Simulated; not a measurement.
Run report: AgBiSCl2, single-point calculation

System: AgBiSCl2 (Cmcm, 10 atoms in the cell).
Method: DFT PBE, scalar-relativistic, plane waves, PAW, no spin polarisation.

The structure derives from an entry of the Crystallography Open Database. Figures and captions count atoms from 1; the log counts them from 0 in places.

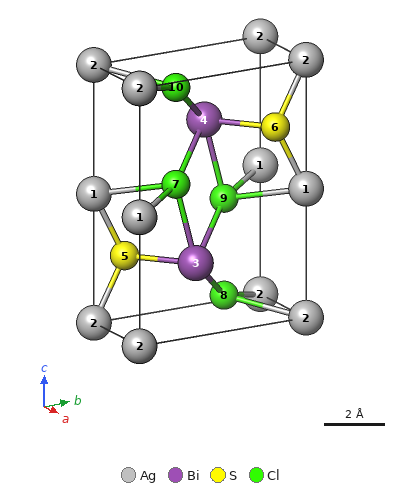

*The structure (ball-and-stick view of the cell of the calculation, seen slightly off an axis; atoms are numbered from 1 in the order of the input). An atom can appear more than once, as a periodic image.*

The input
```yaml
crystal:
  lattice:
    - [-3.971, 0.0, 0.0]
    - [1.9855, -6.856, 0.0]
    - [0.0, 0.0, 8.824]
  atoms:
    - { symbol: Ag, position: [0.0, 0.0, 0.5] }
    - { symbol: Ag, position: [0.0, 0.0, 0.0] }
    - { symbol: Bi, position: [0.708485, 0.41697, 0.25] }
    - { symbol: Bi, position: [0.291515, 0.58303, 0.75] }
    - { symbol: S, position: [0.08097, 0.16194, 0.25] }
    - { symbol: S, position: [0.91903, 0.83806, 0.75] }
    - { symbol: Cl, position: [0.65622, 0.31244, 0.56215] }
    - { symbol: Cl, position: [0.34378, 0.68756, 0.06215] }
    - { symbol: Cl, position: [0.34378, 0.68756, 0.43785] }
    - { symbol: Cl, position: [0.65622, 0.31244, 0.93785] }
basis:
  ecutwfc: 420
  fft_grid_basis: typed
kpoints:
  mp_grid: { grid: [8, 8, 4] }
hamiltonian:
  xc: pbe
  pseudopotentials: { kind: paw }
scf:
  occupations: { method: gaussian, width: 0.05 }
output:
  forces: true
  stress: true
  eigenvalues: true
  bader: true
  write_density: true
  volumetric_format: npy
  elf: true
```

Run as:
```bash
dft run input.yaml --threads 2 --pin off --max-ram 4096MiB --backend cpu --events-out ev --progress --plain --runs-dir out
```

The program's output
```
Engine: dft, aarch64-unknown-linux-gnu
Pseudopotentials: kind: paw
Pseudopotential: Ag, paw, valence charge 19, recommended cutoff 420 eV (normal), Ag.paw
Pseudopotential: Bi, paw, valence charge 15, recommended cutoff 420 eV (normal), Bi.paw
Pseudopotential: S, paw, valence charge 6, recommended cutoff 420 eV (normal), S.paw
Pseudopotential: Cl, paw, valence charge 7, recommended cutoff 420 eV (normal), Cl.paw
Functional definition: PBE
  parameter kappa = 0.804
  parameter beta = 0.06672455060314922
  exchange = pbe_x(kappa = kappa, mu = beta*pi^2/3)
  correlation = pbe_c(beta = beta)
Crystal: 10 atoms, lattice volume = 240.235 Å³
Basis set: ecut = 420 eV, 4665 PW (Γ), exchange–correlation on 54×96×120 points (8 copies of the dense FFT grid, shifted against one another)
Bands: 65, of which v1, the nominal top of the filled ones, is band 54 counted from 1 (53 counted from 0)
Symmetry: 8 space group operations
Space group: Cmcm (ITA 63), of the structure as read, at distance tolerance 6.2e-5 Å
k-points: 63 of 256
Non-local potential: Ag, projectors of the file, l = 0: 3, l = 1: 2, l = 2: 2, l = 3: 1
Non-local potential: Bi, projectors of the file, l = 0: 2, l = 1: 2, l = 2: 2, l = 3: 2
Non-local potential: S, projectors of the file, l = 0: 2, l = 1: 2, l = 2: 2
Non-local potential: Cl, projectors of the file, l = 0: 2, l = 1: 2, l = 2: 2
PAW form: soft (Blöchl's): semilocal exchange-correlation on the pseudo side does not see the compensation charge
PAW one-centre angular grid: Ag, 590 points (default); XC on 64 Gauss nodes
PAW one-centre angular grid: Bi, 590 points (default); XC on 64 Gauss nodes
PAW one-centre angular grid: S, 110 points (default); XC on 64 Gauss nodes
PAW one-centre angular grid: Cl, 110 points (default); XC on 64 Gauss nodes
Initial density: superposition of atomic densities (neutral atoms: chi_scale 0, normalization atom), corrected by the library's trained network
Initial wavefunctions: pseudopotential atomic-orbital guess
Functional: x = pbe(κ = 0.804, μ = 0.2195149727645171), c = pbe(β = 0.06672455060314922)
SCF iter   1: F=—  HF=-46102.368528 eV  |F-HF|=—  |Δ(HF+E_count)|=         —  Δρ=1.62e-3  dr2=7.99e-3  ethr=1.77e-3  ⟨swp⟩=7.6  Hψ=16341  notcnv=0  defer=25
preconditioner: auto → Resta (q_TF=auto, 2.388 Å⁻¹)  ε∞=4.0  [insulator: Δε(μ)=1.054 eV  Ē_g=13.166 eV  σ=0.050 eV  W_gap=1.00  n_scr=62 (ndim 8)  ℏωp=23.0 eV  f_vac=0.046  D(μ)=0.00/eV (n_scr^D=0)  ε∞_Penn≈4.0]
SCF iter   2: F=—  HF=-46102.370672 eV  |F-HF|=—  |Δ(HF+E_count)|=   2.14e-3  Δρ=7.14e-4  dr2=7.42e-4  ethr=7.40e-6  ⟨swp⟩=2.3  Hψ=7423  notcnv=0  defer=70
SCF iter   3: F=—  HF=-46102.371212 eV  |F-HF|=—  |Δ(HF+E_count)|=   5.40e-4  Δρ=2.96e-4  dr2=1.31e-4  ethr=6.87e-7  ⟨swp⟩=2.4  Hψ=6395  notcnv=0  defer=70
SCF iter   4: F=—  HF=-46102.371379 eV  |F-HF|=—  |Δ(HF+E_count)|=   1.67e-4  Δρ=6.08e-5  dr2=8.64e-6  ethr=1.21e-7  ⟨swp⟩=2.0  Hψ=6056  notcnv=0  defer=70
SCF iter   5: F=—  HF=-46102.371592 eV  |F-HF|=—  |Δ(HF+E_count)|=   2.13e-4  Δρ=2.36e-5  dr2=1.24e-6  ethr=8.00e-9  ⟨swp⟩=2.0  Hψ=7128  notcnv=0  defer=70
SCF iter   6: F=—  HF=-46102.371593 eV  |F-HF|=—  |Δ(HF+E_count)|=   5.09e-7  Δρ=7.86e-6  dr2=1.67e-7  ethr=1.15e-9  ⟨swp⟩=2.0  Hψ=7128  notcnv=0  defer=70
SCF iter   7: F=-46102.371593 eV  HF=-46102.371593 eV  |F-HF|=1.74e-8  |Δ(HF+E_count)|=   1.31e-7  Δρ=2.57e-6  dr2=1.78e-8  ethr=9.26e-11  ⟨swp⟩=10.3  Hψ=16953  notcnv=0
SCF 1 converged in 7 iterations: F = -46102.371593 eV  dr2 = 1.78e-8
  greatest PAW one-centre occupation: 1.000 electrons in one spin orbital (limit 2), on the Ag atom at site 1 (counted from 0), in its partial waves of l = 0
SCF converged after 7 iterations
Free energy (F): -46102.371593 eV
Harris-Foulkes:  -46102.371593 eV  (|F-HF|=1.74e-8)
Internal energy: -46102.371593 eV  (E = F + TS)
E sigma→0 (E₀):  -46102.371593 eV
Fermi energy:    7.969117 eV
--- Per-component energies (eV) ---
  E_band       = -1046.007241
  E_kinetic    = 2515.069409
  E_local      = -11108.236720  (includes V_loc(G=0)·N_el)
  E_nonlocal   = 1461.794190
  E_hartree    = 4451.690543
  E_xc         = -1293.948976
  E_vxc        = -1419.083797  (∫ρ·V_xc dr)
  E_paw        = -32971.470886  (= ΣΔE_a)
  E_vpaw       = -1398.935815  (= ΣTr[D̂ρ^β])
  E_aug_tail   = 0.000117  (compensation charges beyond the density's cutoff)
  E_ewald      = -9157.269271
  E_smearing   = -0.000000  (= −TS)
  E_closure    = -0.000000  (closes the sum)
  Σ components = -46102.371593   (vs F -46102.371593, Δ=0.00e0)
--- Forces (eV/Å), atoms counted from 1 ---
  atom   1  Ag    -0.00000000     0.00000000     0.00000000
  atom   2  Ag    -0.00000000     0.00000000     0.00000000
  atom   3  Bi     0.00000000    -0.39354797     0.00000000
  atom   4  Bi     0.00000000     0.39354797     0.00000000
  atom   5  S      0.00000000     0.35970677     0.00000000
  atom   6  S      0.00000000    -0.35970677     0.00000000
  atom   7  Cl     0.00000000    -0.02900704     0.00731990
  atom   8  Cl     0.00000000     0.02900704     0.00731990
  atom   9  Cl     0.00000000     0.02900704    -0.00731990
  atom  10  Cl     0.00000000    -0.02900704    -0.00731990
  max |Σ_I F_I| component: 6.94e-18 eV/Å
--- Stress (GPa, compression-positive) ---
        2.624585       0.000000       0.000000
        0.000000       2.343644       0.000000
        0.000000       0.000000       0.638782
  P = ⅓ Tr σ = 1.8690 GPa (18.690 kbar)
--- Band table (eV; the first three rows and the last of 63) ---
  k-point 0: bands = ["-82.8299", "-82.8299", "-46.4205", "-46.4201", "-46.3237", "-46.3237", "-46.3009", "-46.3008", "-15.9534", "-15.9524", "-15.9094", "-15.9067", "-15.9060", "-15.9039", "-15.8881", "-15.8877", "-15.8876", "-15.8874", "-8.0846", "-7.5113", "-7.2885", "-7.0426", "-6.1421", "-5.8124", "-2.4156", "-2.1975", "2.2178", "2.7813", "2.7854", "3.0461", "3.3241", "3.5240", "3.9847", "4.1039", "4.1123", "4.1564", "4.1764", "4.4899", "4.6894", "4.7103", "4.7784", "4.8103", "5.0162", "5.0617", "5.0801", "5.1640", "5.2564", "5.3364", "5.5323", "5.7209", "5.7339", "6.0067", "6.4203", "6.7930", "8.6695", "9.5793", "10.2239", "10.2903", "10.5851", "10.9593", "11.1577", "12.3139", "13.1904", "13.3708", "14.0781"]
  k-point 1: bands = ["-82.8299", "-82.8299", "-46.4204", "-46.4202", "-46.3237", "-46.3237", "-46.3009", "-46.3009", "-15.9533", "-15.9526", "-15.9090", "-15.9071", "-15.9057", "-15.9042", "-15.8880", "-15.8877", "-15.8876", "-15.8875", "-8.0217", "-7.6299", "-7.2508", "-7.0813", "-6.0504", "-5.8272", "-2.3978", "-2.2392", "2.3111", "2.4291", "2.9802", "3.0193", "3.3919", "3.5094", "3.7865", "3.8388", "4.2023", "4.2914", "4.3729", "4.4757", "4.6111", "4.7718", "4.8054", "4.8164", "4.9116", "5.0896", "5.1268", "5.1827", "5.2147", "5.3307", "5.7430", "5.8134", "5.9398", "5.9688", "6.4017", "6.6296", "8.9148", "9.5381", "10.0077", "10.2793", "10.3872", "10.8602", "11.1364", "11.8295", "13.4202", "13.5101", "14.2719"]
  k-point 2: bands = ["-82.8299", "-82.8299", "-46.4203", "-46.4203", "-46.3237", "-46.3237", "-46.3009", "-46.3009", "-15.9530", "-15.9530", "-15.9080", "-15.9080", "-15.9050", "-15.9050", "-15.8877", "-15.8877", "-15.8877", "-15.8877", "-7.8493", "-7.8493", "-7.1684", "-7.1684", "-5.9027", "-5.9027", "-2.3308", "-2.3308", "2.3223", "2.3223", "3.1723", "3.1723", "3.3322", "3.3322", "3.5823", "3.5823", "4.2720", "4.2720", "4.4262", "4.4262", "4.7477", "4.7477", "4.9933", "4.9933", "5.0968", "5.0968", "5.1133", "5.1133", "5.2576", "5.2576", "5.8083", "5.8083", "5.9127", "5.9127", "6.5421", "6.5421", "9.3234", "9.3234", "9.8999", "9.8999", "10.6226", "10.6226", "11.2652", "11.2652", "13.5975", "13.5975", "14.6872"]
  k-point 62: bands = ["-82.8299", "-82.8299", "-46.4202", "-46.4202", "-46.3248", "-46.3248", "-46.3008", "-46.3008", "-15.9314", "-15.9314", "-15.9166", "-15.9166", "-15.9166", "-15.9166", "-15.9059", "-15.9059", "-15.8608", "-15.8608", "-7.3812", "-7.3812", "-7.2455", "-7.2455", "-5.0756", "-5.0756", "-3.3617", "-3.3617", "2.2716", "2.2716", "2.5474", "2.5474", "2.8113", "2.8113", "3.2949", "3.2949", "3.9096", "3.9096", "4.0487", "4.0487", "4.3352", "4.3352", "4.5803", "4.5803", "5.0858", "5.0858", "5.2263", "5.2263", "5.3642", "5.3642", "5.4366", "5.4366", "5.9637", "5.9637", "6.8764", "6.8764", "9.5199", "9.5199", "10.2571", "10.2571", "10.7922", "10.7922", "12.0806", "12.0806", "13.1753", "13.1753", "14.5761"]
--- Bader charges: 10 sites ---
  site symbol  charge [e]  shift [e]
     0     Ag      0.4907     0.0023
     1     Ag      0.4907     0.0023
     2     Bi      1.4698     0.0008
     3     Bi      1.4698     0.0008
     4      S     -0.7171     0.0031
     5      S     -0.7172     0.0031
     6     Cl     -0.6217     0.0000
     7     Cl     -0.6217     0.0000
     8     Cl     -0.6217     0.0000
     9     Cl     -0.6217     0.0000
  estimated error of the sums over rays = 2.0e-4 e
```

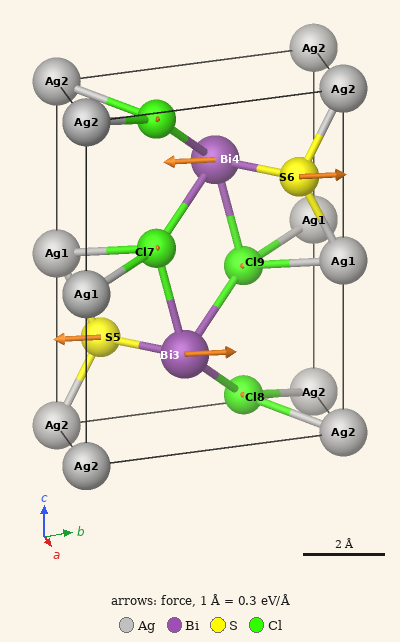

*Forces on the atoms as orange arrows (ball-and-stick view of the cell of the calculation, seen slightly off an axis; atoms are numbered from 1 in the order of the input).*

The largest act on Bi3, Bi4 (0.39 eV/Å); S5, S6 (0.36 eV/Å). The geometry is not a stationary point of this energy.

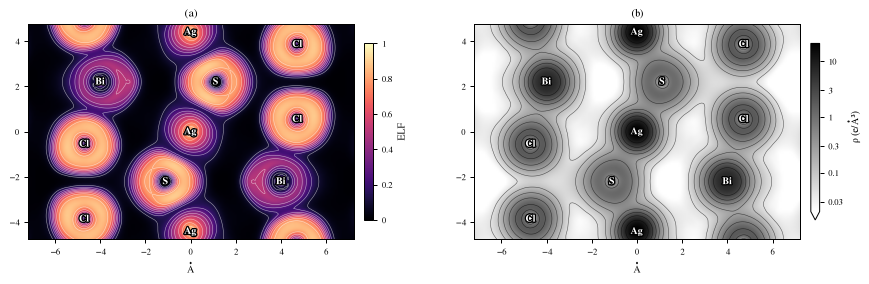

*(a) electron localisation function; (b) valence electron density on the (100) plane of the conventional cell.*

Atoms in the plane: Ag, Bi, S and Cl. Ag–S (2.47 Å): ρ at the midpoint is about 0.46 e/Å³; the ELF is about 0.30 at the midpoint. Bi–Cl (2.85 Å): the density is about 0.26 e/Å³ at the midpoint; the ELF peaks at about 0.85 in the valence shell of Cl, 0.8 Å from its nucleus, and drops to about 0.20 between the two atoms. Away from the nuclei the density in this plane falls to 0.009 e/Å³ at its lowest. The strong features right at Ag and Bi lie inside the PAW spheres (semicore, d or f shells) and say nothing about bonding. Core electrons are frozen (PAW), so the fields are smoothed inside the atomic spheres.

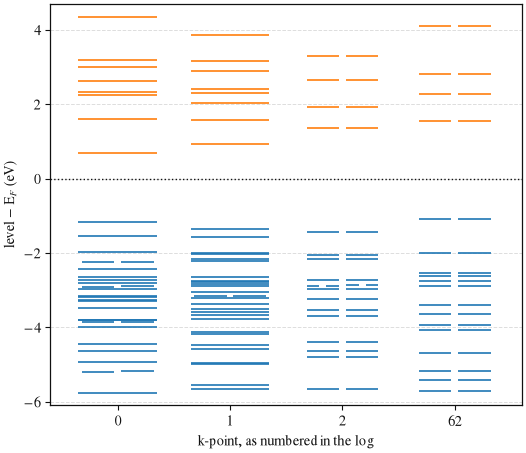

*Kohn–Sham levels near the Fermi level (dotted) at the few k-points that the log prints; levels within 0.02 eV of each other stand side by side.*

Among these points the highest filled and lowest empty levels are 1.79 eV apart; the gap on the full mesh, 1.05 eV, has an edge at a point that isn't printed.

Results in brief

| quantity | value |
| --- | --- |
| outcome | converged |
| space group (tolerance 0.01 Å) | Cmcm (63) |
| electrons treated | 108 |
| free energy | −46102.3716 eV |
| Fermi energy | 7.969 eV |
| gap on the k-point mesh | 1.05 eV |
| pressure | 1.87 GPa |
| largest force (length of the vector) | 0.394 eV/Å |
| hardware | 2 threads of Arm Neoverse N1, 98 GiB of memory available, shared host |
| wall time | 1.8 min (CPU time 3.7 min) |
| peak memory | 0.96 GiB |

Remarks

Spin–orbit coupling is left out, which matters for Bi.
